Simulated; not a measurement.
# The valence band of ZnCu as photoemission sees it, part 2 of 3

Aim: the valence spectrum of ZnCu from He I to hard X-rays, and which orbitals make each feature.

DFT, LDA, plane-wave PAW, default files, scalar-relativistic (the session's first sound run).

So far: The starting structure; The base run.

### 2. The base run (continued)

How the area divides among the shells (%):

| shell | 21.2 eV | 60 eV | 600 eV | 1486.7 eV | 8047.8 eV |
| --- | --- | --- | --- | --- | --- |
| Zn 4s | 0.1 | 0.2 | 0.6 | 2.2 | 24.6 |
| Zn 3d | 32.6 | 48.8 | 56.6 | 55.9 | 34.3 |
| Cu 4s | 0.2 | 0.1 | 0.4 | 1.6 | 17.0 |
| Cu 3d | 66.7 | 50.9 | 42.3 | 40.1 | 23.2 |

At this lattice the functional leaves a pressure of -9.9 GPa, which narrows the bands against the functional's own equilibrium. At the Fermi level the DOS is 0.50 states/eV a cell.

### 3. With RPBE

This step: DFT, RPBE, plane-wave PAW, default files, scalar-relativistic.

The run is repeated with RPBE on the same cell, to see how much the levels hang on the functional.

Contents of input.yaml:

```yaml
crystal:
  lattice:
    - [2.945, 0.0, 0.0]
    - [0.0, 2.945, 0.0]
    - [0.0, 0.0, 2.945]
  atoms:
    - { symbol: Zn, position: [0.5, 0.5, 0.5] }
    - { symbol: Cu, position: [0.0, 0.0, 0.0] }
kpoints:
  mp_grid: { grid: [14, 14, 14] }
  band_path:
    path:
      - [[0.0, 0.0, 0.0], [0.0, 0.5, 0.0], [0.5, 0.5, 0.0], [0.0, 0.0, 0.0], [0.5, 0.5, 0.5], [0.0, 0.5, 0.0]]
      - [[0.5, 0.5, 0.5], [0.5, 0.5, 0.0]]
    npoints: 15
scf:
  occupations: { method: fermi_dirac, width: 0.05 }
  n_extra_bands: 8
hamiltonian:
  xc: rpbe
  pseudopotentials: { kind: paw }
output:
  forces: true
  stress: true
  dos:
    projected: true
    de: 0.05
    e_range: [-30, 12]
    nscf_kmesh: { grid: [22, 22, 22] }
  fatbands: true
```

Command:

```sh
dft run input.yaml --threads 2 --pin off --max-ram 4096MiB --backend cpu --events-out ev --progress --plain --runs-dir out
```

Numbers of over 12 decimals in the logs are rounded to 6 here.

Output:

```text
[...]
Crystal: 2 atoms, lattice volume = 25.542 Å³
Basis set: ecut = 420 eV, 485 PW (Γ), exchange–correlation on 40×40×40 points (8 copies of the dense FFT grid, shifted against one another)
Bands: 24, of which v1, the nominal top of the filled ones, is band 16 counted from 1 (15 counted from 0)
Symmetry: 48 space group operations
[...]
k-points: 120 of 2744
[...]
SCF iter   1: F=—  HF=-9954.953950 eV  |F-HF|=—  |Δ(HF+E_count)|=         —  Δρ=8.67e-3  dr2=1.02e-2  ethr=1.77e-3  ⟨swp⟩=5.6  Hψ=12067  notcnv=0  defer=12
[...]
SCF iter   6: F=-9954.952148 eV  HF=-9954.952148 eV  |F-HF|=2.32e-9  |Δ(HF+E_count)|=   1.87e-7  Δρ=4.35e-6  dr2=1.67e-9  ethr=3.23e-10  ⟨swp⟩=7.6  Hψ=12744  notcnv=0
SCF 1 converged in 6 iterations: F = -9954.952148 eV  dr2 = 1.67e-9
[...]
NSCF: frozen V_eff on 92 k-points
[...]
SCF converged after 6 iterations
Free energy (F): -9954.952148 eV
[...]
Internal energy: -9954.949259 eV  (E = F + TS)
E sigma→0 (E₀):  -9954.950703 eV
Entropy (-TS):   -0.002889 eV (-1.445 meV/atom)
Fermi energy:    14.675716 eV
[...]
--- Stress (GPa, compression-positive) ---
        6.541333       0.000000       0.000000
        0.000000       6.541333       0.000000
        0.000000       0.000000       6.541333
  P = ⅓ Tr σ = 6.5413 GPa (65.413 kbar)
--- Band table (eV; the first three rows and the last of 120) ---
  k-point 0: bands = [... 12 lower, 11.9616, 11.9616, 11.9616, 20.8728, 20.8728, 20.8728, 25.8316, 25.8316, ... 4 higher]
  k-point 1: bands = [... 12 lower, 11.9299, 11.9299, 11.9579, 19.9885, 21.0142, 21.0142, 25.8799, 26.3205, ... 4 higher]
  k-point 2: bands = [... 12 lower, 11.8441, 11.8441, 11.9474, 18.2700, 21.4285, 21.4285, 26.0247, 26.6433, ... 4 higher]
  k-point 119: bands = [... 12 lower, 12.2178, 12.2178, 18.5986, 18.9577, 18.9577, 18.9577, 19.1782, 19.1782, ... 4 higher]
```

Wall time 7 s (2 threads of Arm Neoverse V1, shared host); peak memory 0.37 GiB.

This step gave:

```yaml
free_energy: -9954.9521 eV
energy_at_zero_smearing: -9954.9507 eV
smearing_term_ts: 0.002889 eV
fermi_energy: 14.68 eV
pressure: 6.541 GPa
share_of_occupied_states_in_no_projected_shell: 0.031 of the occupied states in the window
dos_at_the_fermi_level: 0.5048 states/eV/cell
```

Electronic bands along the path, in eV, zero at the Fermi level; # counts the bands kept:

| point | #8 | #9 | #10 | #11 | #12 | #13 | #14 | #15 |
| --- | --- | --- | --- | --- | --- | --- | --- | --- |
| Γ | -3.55 | -2.70 | -2.70 | -2.70 | 6.21 | 6.21 | 6.21 | 11.17 |
| X | -3.68 | -3.25 | -3.25 | -2.77 | -1.98 | 11.72 | 11.72 | 12.29 |
| M | -2.85 | -2.85 | -2.46 | -1.92 | -1.92 | 1.81 | 2.10 | 14.00 |
| Γ | -3.55 | -2.70 | -2.70 | -2.70 | 6.21 | 6.21 | 6.21 | 11.17 |
| R | -4.28 | -2.44 | -2.44 | 3.94 | 4.30 | 4.30 | 4.30 | 4.52 |
| X | -3.68 | -3.25 | -3.25 | -2.77 | -1.98 | 11.72 | 11.72 | 12.29 |
| jump to R | -4.28 | -2.44 | -2.44 | 3.94 | 4.30 | 4.30 | 4.30 | 4.52 |
| M | -2.85 | -2.85 | -2.46 | -1.92 | -1.92 | 1.81 | 2.10 | 14.00 |

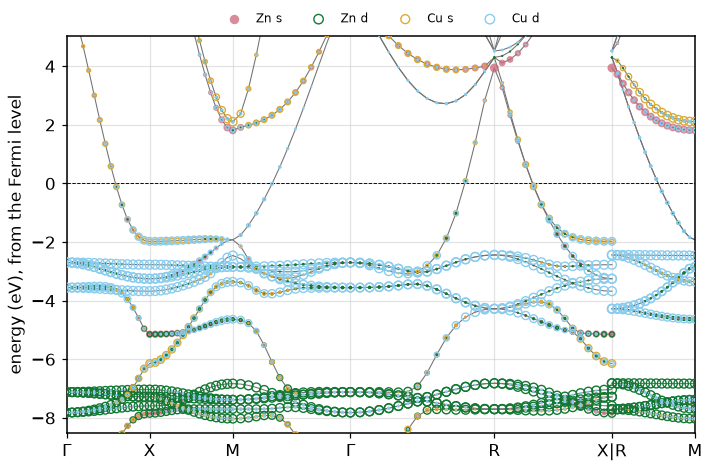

Electronic bands along the path; dots are coloured as in the legend, and their area grows with the weight.

The DOS has structure finer than the step of the table below, so its rows give means over 2 eV, whole bins alone (the curve runs from -11.8 to 12.0 eV). Peaks (eV: height): total -7.3: 14.8, -3.5: 8.78, -3.1: 8.39, -2.8: 12.8; Zn 3d -7.3: 14.3; Cu 3d -3.5: 8.24, -3.1: 8.00, -2.8: 12.3; Cu 4s -7.8: 0.462, -3.8: 0.235, -1.8: 0.251, 2.9: 0.181; Zn 4s -7.8: 0.346, -5.0: 0.397, -2.7: 0.102, 2.5: 0.192.

* holds the states left over by the projection beside any projected weight of its own, shared among the starred shells. Table of DOS by E, zero at the Fermi level; means over each step; values in states/eV/cell:

| E (eV) | total | Zn 3d | Cu 3d | Cu 4s | Zn 4s | Cu 4p* | Zn 4p* |
| --- | --- | --- | --- | --- | --- | --- | --- |
| -10 | 0.0917 | 0.00127 | 3.0e-4 | 0.0488 | 0.0409 | 2.6e-4 | 1.5e-4 |
| -8 | 4.88 | 4.44 | 0.114 | 0.156 | 0.160 | 0.00724 | 0.00621 |
| -6 | 0.799 | 0.389 | 0.103 | 0.125 | 0.167 | 0.00694 | 0.00630 |
| -4 | 3.22 | 0.105 | 2.81 | 0.106 | 0.116 | 0.0421 | 0.0417 |
| -2 | 2.21 | 0.0427 | 1.83 | 0.129 | 0.0895 | 0.0631 | 0.0629 |
| 0 | 0.511 | 0.00737 | 0.0834 | 0.0954 | 0.0826 | 0.121 | 0.121 |
| 2 | 0.456 | 0.00473 | 0.0305 | 0.0942 | 0.114 | 0.106 | 0.106 |
| 4 | 0.700 | 0.00465 | 0.0192 | 0.117 | 0.123 | 0.218 | 0.218 |
| 6 | 0.732 | 0.00196 | 0.00702 | 0.0574 | 0.0512 | 0.307 | 0.307 |
| 8 | 0.735 | 0.00104 | 0.00294 | 0.0260 | 0.0153 | 0.345 | 0.345 |
| 10 | 0.671 | 5.0e-4 | 0.00124 | 0.00951 | 0.00458 | 0.327 | 0.327 |

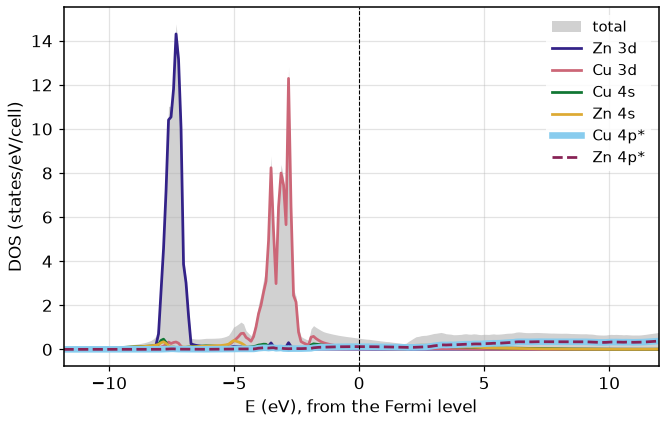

DOS against E.

Side by side:

| quantity | this run | base run | difference |
| --- | --- | --- | --- |
| DOS at the Fermi level (states/eV/cell) | 0.5048 | 0.5039 | 9.0e-4 |

### 4. With PBEsol

This step: DFT, PBEsol, plane-wave PAW, default files, scalar-relativistic.

The run is repeated with PBEsol on the same cell, to see how much the levels hang on the functional.

input.yaml: that of step 3 with these lines changed.

```diff
@@ -19,3 +19,3 @@
 hamiltonian:
-  xc: rpbe
+  xc: pbesol
   pseudopotentials: { kind: paw }
```

Output:

```text
[...]
Crystal: 2 atoms, lattice volume = 25.542 Å³
Basis set: ecut = 420 eV, 485 PW (Γ), exchange–correlation on 40×40×40 points (8 copies of the dense FFT grid, shifted against one another)
Bands: 24, of which v1, the nominal top of the filled ones, is band 16 counted from 1 (15 counted from 0)
Symmetry: 48 space group operations
[...]
k-points: 120 of 2744
[...]
SCF iter   1: F=—  HF=-9869.879000 eV  |F-HF|=—  |Δ(HF+E_count)|=         —  Δρ=1.37e-2  dr2=2.59e-2  ethr=1.77e-3  ⟨swp⟩=5.6  Hψ=12078  notcnv=0  defer=10
[...]
SCF iter   6: F=-9869.873611 eV  HF=-9869.873611 eV  |F-HF|=1.18e-9  |Δ(HF+E_count)|=   2.12e-7  Δρ=4.31e-6  dr2=1.25e-9  ethr=3.23e-10  ⟨swp⟩=7.8  Hψ=13103  notcnv=0
SCF 1 converged in 6 iterations: F = -9869.873611 eV  dr2 = 1.25e-9
[...]
SCF converged after 6 iterations
Free energy (F): -9869.873611 eV
[...]
Internal energy: -9869.870734 eV  (E = F + TS)
E sigma→0 (E₀):  -9869.872173 eV
Entropy (-TS):   -0.002877 eV (-1.438 meV/atom)
Fermi energy:    14.335905 eV
[...]
--- Stress (GPa, compression-positive) ---
       -4.743953       0.000000       0.000000
       -0.000000      -4.743953      -0.000000
        0.000000      -0.000000      -4.743953
  P = ⅓ Tr σ = -4.7440 GPa (-47.440 kbar)
--- Band table (eV; the first three rows and the last of 120) ---
  k-point 0: bands = [... 12 lower, 11.6330, 11.6330, 11.6330, 20.4778, 20.4778, 20.4778, 25.5671, 25.5671, ... 4 higher]
  k-point 1: bands = [... 12 lower, 11.6010, 11.6010, 11.6292, 19.6044, 20.6196, 20.6196, 25.6153, 26.0090, ... 4 higher]
  k-point 2: bands = [... 12 lower, 11.5139, 11.5139, 11.6185, 17.8969, 21.0348, 21.0348, 25.7594, 26.2749, ... 4 higher]
  k-point 119: bands = [... 12 lower, 11.8967, 11.8967, 18.1457, 18.6258, 18.6258, 18.6258, 18.8474, 18.8474, ... 4 higher]
```

The job ended after 7.4 s (2 threads; peak memory 0.36 GiB; 14 s of CPU time).

Numbers from this step:

| Property | Result |
| --- | --- |
| free energy | -9869.8736 eV |
| energy at zero smearing | -9869.8722 eV |
| smearing term TS | 0.002877 eV |
| Fermi energy | 14.34 eV |
| pressure | -4.744 GPa |
| share of occupied states in no projected shell | 0.0309 of the occupied states in the window |
| DOS at the Fermi level | 0.506 states/eV/cell |

Electronic bands along the path, in eV, zero at the Fermi level; # counts the bands kept:

| point | #8 | #9 | #10 | #11 | #12 | #13 | #14 | #15 |
| --- | --- | --- | --- | --- | --- | --- | --- | --- |
| Γ | -3.54 | -2.68 | -2.68 | -2.68 | 6.16 | 6.16 | 6.16 | 11.25 |
| X | -3.66 | -3.25 | -3.25 | -2.76 | -1.96 | 11.67 | 11.67 | 12.25 |
| M | -2.83 | -2.83 | -2.44 | -1.92 | -1.92 | 1.79 | 2.08 | 13.89 |
| Γ | -3.54 | -2.68 | -2.68 | -2.68 | 6.16 | 6.16 | 6.16 | 11.25 |
| R | -4.27 | -2.42 | -2.42 | 3.83 | 4.31 | 4.31 | 4.31 | 4.53 |
| X | -3.66 | -3.25 | -3.25 | -2.76 | -1.96 | 11.67 | 11.67 | 12.25 |
| jump to R | -4.27 | -2.42 | -2.42 | 3.83 | 4.31 | 4.31 | 4.31 | 4.53 |
| M | -2.83 | -2.83 | -2.44 | -1.92 | -1.92 | 1.79 | 2.08 | 13.89 |

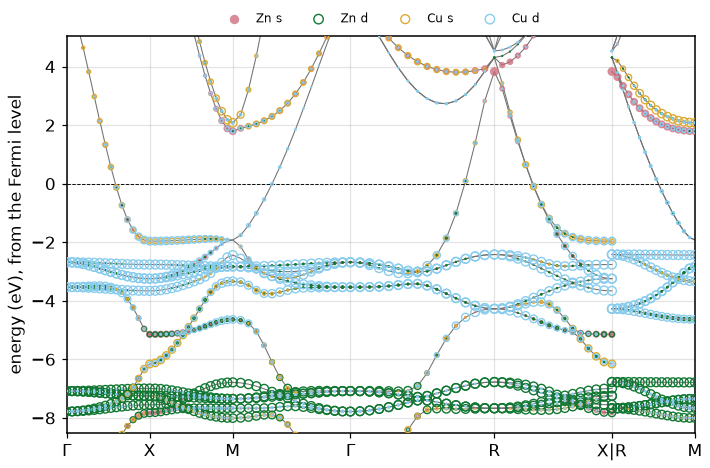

Electronic bands along the path; dots are coloured as in the legend, and their area grows with the weight.

Maxima picked by a test of local sharpness, so broad peaks and shoulders can be missing; peaks within 0.45 eV of a curve's cut are left out. Valence peaks, by row:

| photon energy (eV) | binding energy (eV) | height (% of the maximum within 13 eV) | main shell | its share (%) |
| --- | --- | --- | --- | --- |
| 21.2 | 7.35 | 63.11 | Zn 3d | 94.22 |
| 21.2 | 2.85 | 100 | Cu 3d | 97.73 |
| 100 | 7.35 | 100 | Zn 3d | 96.88 |
| 100 | 2.85 | 90.82 | Cu 3d | 96.76 |
| 1487 | 7.35 | 100 | Zn 3d | 96.18 |
| 1487 | 2.85 | 68.62 | Cu 3d | 94.22 |
| 5950 | 7.35 | 100 | Zn 3d | 79.54 |
| 5950 | 4.95 | 35.64 | Zn 4s | 61.07 |
| 5950 | 2.85 | 65.8 | Cu 3d | 77.43 |
| 5950 | 1.7 | 26.69 | Cu 4s | 44.38 |

Spectra as before, but with a recipe of its own (widths, and in some runs the light), which changes peak heights and what is resolved: Gaussian 0.1 eV, Lorentzian 0.1 eV plus 0.08 times the binding energy, linear light, analyser at 30°, Fermi edge at 300 K; some photon energies differ too.

Side by side:

| quantity | this run | base run | difference |
| --- | --- | --- | --- |
| DOS at the Fermi level (states/eV/cell) | 0.506 | 0.5039 | 0.00210 |

### 5. All-electron datasets

This step: DFT, LDA, all-electron PAW with datasets made for the crystal, scalar-relativistic.

Datasets made for this crystal, with the cores solved again in each pass, check the frozen files.

input.yaml: that of step 4 with these lines changed.

```diff
@@ -19,4 +19,4 @@
 hamiltonian:
-  xc: pbesol
-  pseudopotentials: { kind: paw }
+  xc: lda
+  pseudopotentials: { kind: all_electron, datasets: crystal }
 output:
```

Output:

```text
hamiltonian.pseudopotentials.datasets: crystal makes datasets for this crystal and solves the spheres of its atoms anew in each pass: cutoff 300.0 eV, the density's 1200.0 eV; recipe <digest>.33, for an error of 0.50 meV an atom under PBE, 1.0 meV for the cell; an energy difference from a run of another recipe may be off by several times the error for the cell, under r2SCAN by more, where some 0.1 meV an atom stays a [...]
[...]
Crystal: 2 atoms, lattice volume = 25.542 Å³
Basis set: ecut = 300 eV, 305 PW (Γ)
Bands: 20, of which v1, the nominal top of the filled ones, is band 12 counted from 1 (11 counted from 0)
Symmetry: 48 space group operations
[...]
k-points: 120 of 2744
[...]
iter 1 solved again at ethr=2.17e-2 eV; its pass at ethr=1.00e-1 eV (dr2=4.99e0 eV) is discarded
[...]
SCF iter  10: F=-93765.448332 eV  HF=-93765.448332 eV  |F-HF|=1.46e-11  |Δ(HF+E_count)|=   2.92e-7  Δρ=2.04e-6  dr2=7.35e-10  ethr=4.64e-9  ⟨swp⟩=2.3  Hψ=3830  notcnv=0
SCF 1 converged in 10 iterations: F = -93765.448330 eV  dr2 = 7.35e-10
  Residual-converged pass: ⟨swp⟩=3.1  Hψ=5015  notcnv=0  max |occ|·‖R‖ = 5.2e-6 eV (tolerance 5.3e-6 eV)  dr2=8.70e-10  dr2_onsite=3.11e-9  max |Δocc| = 1.3e-10
[...]
SCF converged after 10 iterations
Free energy (F): -93765.448330 eV
[...]
Internal energy: -93765.445434 eV  (E = F + TS)
E sigma→0 (E₀):  -93765.446882 eV
Entropy (-TS):   -0.002897 eV (-1.448 meV/atom)
Past the cutoff: the bands carry plane waves up to 1.75 times it, of which those up to 1.5 times it add -0.000397 eV an atom, each by itself; the spheres take 0.000361 eV an atom off the energy for waves past 1.75 times it
By the cutoff:   a pressure is off by up to 0.010 GPa (1.2 times the spheres' own share and the shells' term, over an atom's volume, and 0.004 GPa: a bound that held against runs at twice the plane waves)
Past the cutoffs: a stress includes 0.0023 GPa for waves and charges beyond them, in addition to the slope of what the spheres take
In the spheres:  the bands' charges fall short by 2.8e-6 e at most (sound up to 1e-3), those of shells solved beside the bands by 1.5e-8 e (sound up to 5e-4)
Fermi energy:    15.724869 eV
[...]
--- Stress (GPa, compression-positive) ---
       -9.943997       0.000000       0.000000
        0.000000      -9.943997       0.000000
        0.000000       0.000000      -9.943997
  P = ⅓ Tr σ = -9.9440 GPa (-99.440 kbar)
  It holds what live shells' own plane waves past their cutoff add
--- Band table (eV; the first three rows and the last of 120) ---
  k-point 0: bands = [... 8 lower, 12.9695, 12.9695, 12.9695, 21.8354, 21.8354, 21.8354, 27.0732, 27.0732, ... 2 higher]
  k-point 1: bands = [... 8 lower, 12.9376, 12.9376, 12.9657, 20.9680, 21.9769, 21.9769, 27.1213, 27.4282, ... 2 higher]
  k-point 2: bands = [... 8 lower, 12.8509, 12.8509, 12.9550, 19.2655, 22.3915, 22.3915, 27.2668, 27.6206, ... 2 higher]
  k-point 119: bands = [... 8 lower, 13.2371, 13.2371, 19.3669, 20.0539, 20.0539, 20.0539, 20.2493, 20.2493, ... 2 higher]
```

Wall time 29 s (2 threads); peak memory 0.81 GiB.

This step gave:

```
free energy                                    : -93765.4483 eV
energy at zero smearing                        : -93765.4469 eV
smearing term TS                               : 0.002897 eV
Fermi energy                                   : 15.72 eV
pressure                                       : -9.944 GPa
share of occupied states in no projected shell : 0.0729 of the occupied states in the window
DOS at the Fermi level                         : 0.504 states/eV/cell
```

The electronic bands at the labelled points (eV, zero at the Fermi level; # counts the bands kept):

| point | #8 | #9 | #10 | #11 | #12 | #13 | #14 | #15 |
| --- | --- | --- | --- | --- | --- | --- | --- | --- |
| Γ | -3.58 | -2.73 | -2.73 | -2.73 | 6.13 | 6.13 | 6.13 | 11.37 |
| X | -3.70 | -3.29 | -3.29 | -2.81 | -2.00 | 11.62 | 11.62 | 12.24 |
| M | -2.88 | -2.88 | -2.48 | -1.88 | -1.88 | 1.72 | 2.04 | 13.76 |
| Γ | -3.58 | -2.73 | -2.73 | -2.73 | 6.13 | 6.13 | 6.13 | 11.37 |
| R | -4.31 | -2.46 | -2.46 | 3.67 | 4.35 | 4.35 | 4.35 | 4.55 |
| X | -3.70 | -3.29 | -3.29 | -2.81 | -2.00 | 11.62 | 11.62 | 12.24 |
| jump to R | -4.31 | -2.46 | -2.46 | 3.67 | 4.35 | 4.35 | 4.35 | 4.55 |
| M | -2.88 | -2.88 | -2.48 | -1.88 | -1.88 | 1.72 | 2.04 | 13.76 |

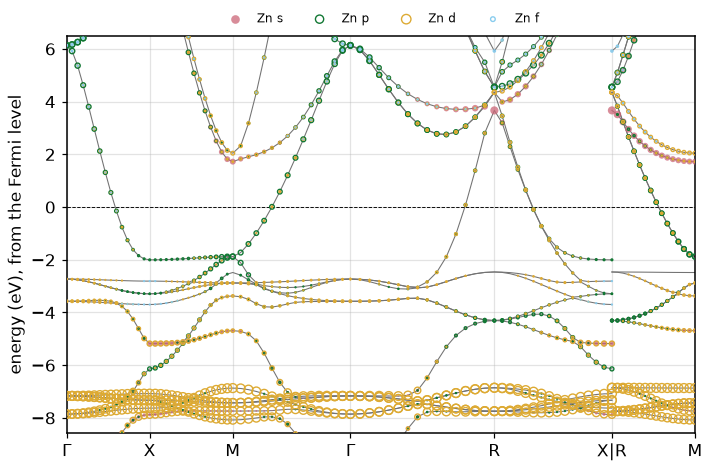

Electronic bands along the path; dots are coloured as in the legend, and their area grows with the weight.

Maxima picked by a test of local sharpness, so broad peaks and shoulders can be missing; peaks within 0.45 eV of a curve's cut are left out. Valence peaks, by row:

| photon energy (eV) | binding energy (eV) | height (% of the maximum within 13 eV) | main shell | its share (%) |
| --- | --- | --- | --- | --- |
| 21.2 | 7.4 | 78.14 | Zn 3d | 95.26 |
| 21.2 | 4.7 | 10.22 | Cu 3d | 87.15 |
| 21.2 | 3.55 | 74.18 | Cu 3d | 97.13 |
| 21.2 | 2.85 | 100 | Cu 3d | 98.27 |
| 21.2 | 1.85 | 10.47 | Cu 3d | 94.79 |
| 40.8 | 7.4 | 100 | Zn 3d | 96.96 |
| 40.8 | 4.7 | 9.076 | Cu 3d | 83.39 |
| 40.8 | 3.55 | 63.48 | Cu 3d | 96.4 |
| 40.8 | 2.85 | 85.47 | Cu 3d | 97.65 |
| 40.8 | 1.9 | 8.868 | Cu 3d | 95.27 |
| 150 | 7.4 | 100 | Zn 3d | 98 |
| 150 | 4.75 | 6.486 | Cu 3d | 75.88 |
| 150 | 3.55 | 42.73 | Cu 3d | 94.67 |
| 150 | 2.85 | 57.18 | Cu 3d | 96.49 |
| 150 | 1.9 | 5.981 | Cu 3d | 93.38 |
| 1487 | 7.4 | 100 | Zn 3d | 97.97 |
| 1487 | 4.75 | 6.326 | Cu 3d | 65.32 |
| 1487 | 3.55 | 36.53 | Cu 3d | 92.96 |
| 1487 | 2.85 | 48.52 | Cu 3d | 95.46 |
| 1487 | 1.85 | 5.368 | Cu 3d | 87.2 |
| 9252 | 7.4 | 100 | Zn 3d | 90.81 |
| 9252 | 4.95 | 21.87 | Zn 4s | 70.32 |
| 9252 | 3.55 | 36.52 | Cu 3d | 81.01 |
| 9252 | 2.85 | 45.83 | Cu 3d | 88.05 |
| 9252 | 1.8 | 10.37 | Cu 3d | 38.32 |

Spectra as before, but with a recipe of its own (widths, and in some runs the light), which changes peak heights and what is resolved: Gaussian 0.1 eV, Lorentzian 0.2 eV plus 0 times the binding energy, linear light, analyser at 54.7°, Fermi edge at 300 K; some photon energies differ too.

The two runs compared:

| quantity | this run | base run | difference |
| --- | --- | --- | --- |
| DOS at the Fermi level (states/eV/cell) | 0.504 | 0.5039 | 1.0e-4 |

(Part 2 of 3 ends here.)

[Logs are printed without paths, hosts, clocks, repeated set-up lines and the standing remarks that a program may print on its own settings, such as how far it seeks lower states.]

[Hosts, paths, dates, database ids (printed as entryN), source tags and the programs' standing remarks are cut or masked in the printed files.]

[Maps of the electrostatic potential energy from the program leave out the sawtooth potential of an applied field or a dipole correction, so their vacuum need not be flat; work functions include it.]

[Peak lists hold at most the 14 tallest peaks of each spectrum; further lines can be left out.]
